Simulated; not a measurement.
Consider EuSi3Ir (amorphous cell).

```
CELL_PARAMETERS angstrom
6.64162 0.00000 0.00000
0.00000 6.64162 0.00000
0.00000 0.00000 6.64162
ATOMIC_POSITIONS crystal
Eu 0.06106 0.39921 0.13717
Eu 0.13197 0.97459 0.47601
Eu 0.45791 0.06261 0.06300
Ir 0.80353 0.55302 0.48431
Ir 0.43507 0.38433 0.38491
Ir 0.99699 0.91195 0.96206
Si 0.49323 0.74883 0.43228
Si 0.83331 0.61988 0.83378
Si 0.26689 0.73023 0.83268
Si 0.87458 0.18056 0.78529
Si 0.73915 0.17316 0.43510
Si 0.79291 0.78572 0.21441
Si 0.55485 0.37097 0.73433
Si 0.15459 0.49634 0.58345
Si 0.52014 0.55756 0.06680
```

Not relaxed (largest force 1.2 eV/Å); no Hubbard U on the f states and no spin–orbit coupling; spin-polarised.

Computed with DFT PBE, scalar-relativistic, plane waves, PAW.

> What can the converged valence pseudo-density, electron localisation function and spin density tell about the bonding?

Eu–Ir (2.98 Å): ρ at the midpoint is about 0.28 e/Å³; the ELF is about 0.25 at the midpoint: no shared electron pair shows on this line.
The spin density sits on Eu: +6.6 μB (×3) in one cell of 15 atoms, with smaller moments on other sites: Ir (up to −0.05 μB): parallel moments (a ferromagnetic arrangement) in this solution. The cell of the calculation (15 atoms) carries 20.4 μB of net spin moment.
Bader's partition of the density gives Eu +1.25, Ir −2.20 to −1.56 and Si −0.02 to +0.56 e.

> Does the calculation give a band gap?

It is gapless in this calculation (a metal or semimetal).

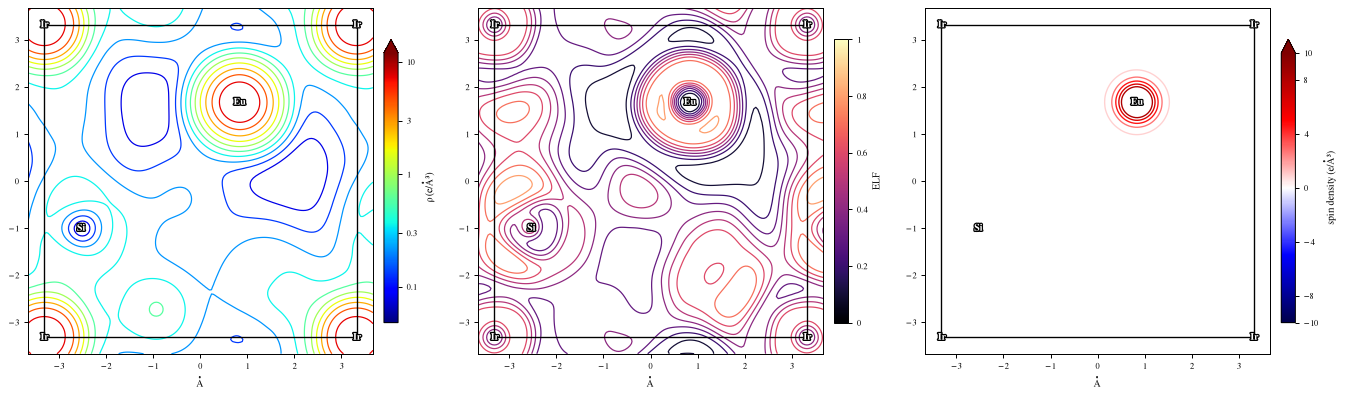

Computed valence pseudo-density, electron localisation function and spin density on the (010) plane of the calculation cell, in this order. Atoms just off the plane (Si, 0.7 Å away) can leave unmarked features too.

The density is the valence pseudo-density of a PAW calculation; it isn't the true density close to the nuclei.

Timing: the PBE single point behind this (15 atoms in its input) took 32 s of wall time on 8 threads of Arm Neoverse V2, with a peak memory of 1.9 GiB. The command was `dft run input.yaml --threads 8 --pin off --max-ram 14336MiB --backend cpu --events-out ev --progress --plain --runs-dir out`. The host was shared, so the time is rough. The program was a development build.
